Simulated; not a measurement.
# Infrared spectrum of CuI from first principles

CuI, trigonal, space group P3̄m1 (No. 164); a = 4.007 Å and c = 7.015 Å. The modes were computed with LDA by linear response (a plane-wave cutoff of 420 eV and 9 × 9 × 4 k-points), at the computed lattice constants. Each line is drawn with a width of 6 cm⁻¹, chosen for the plot; the lines are those of transverse modes, and the longitudinal ones of polar modes lie higher.

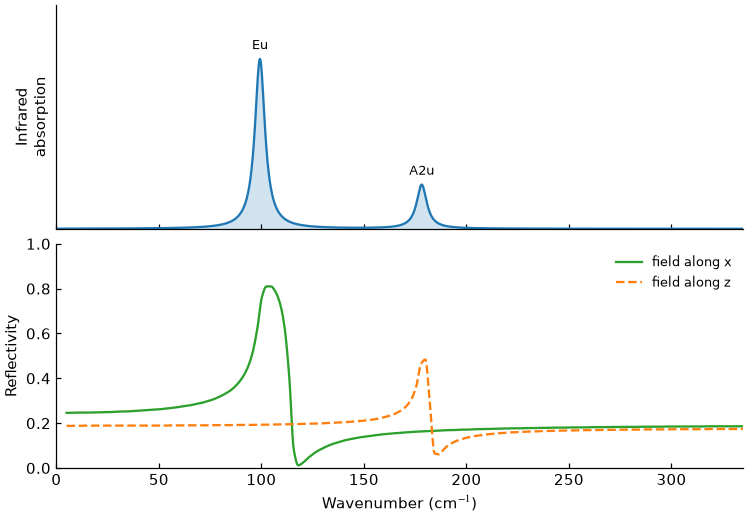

Of the 12 modes at the zone centre three are acoustic. The other 9 lie at six frequencies. In the infrared spectrum the Eu mode at 99.3 cm⁻¹ stands out. With the field along x more than 80 % of the light is reflected from about 100 to 105 cm⁻¹: the reststrahlen band. The reflectivity treats each mode as an oscillator whose damping is assumed to be 2 % of its frequency.

Run time: 3.6 min on 2 threads of Intel Xeon Platinum 8488C (Sapphire Rapids), shared host (DFPT phonons, LDA, CuI, 4 atoms, k-mesh 9×9×4, cutoff 420 eV).
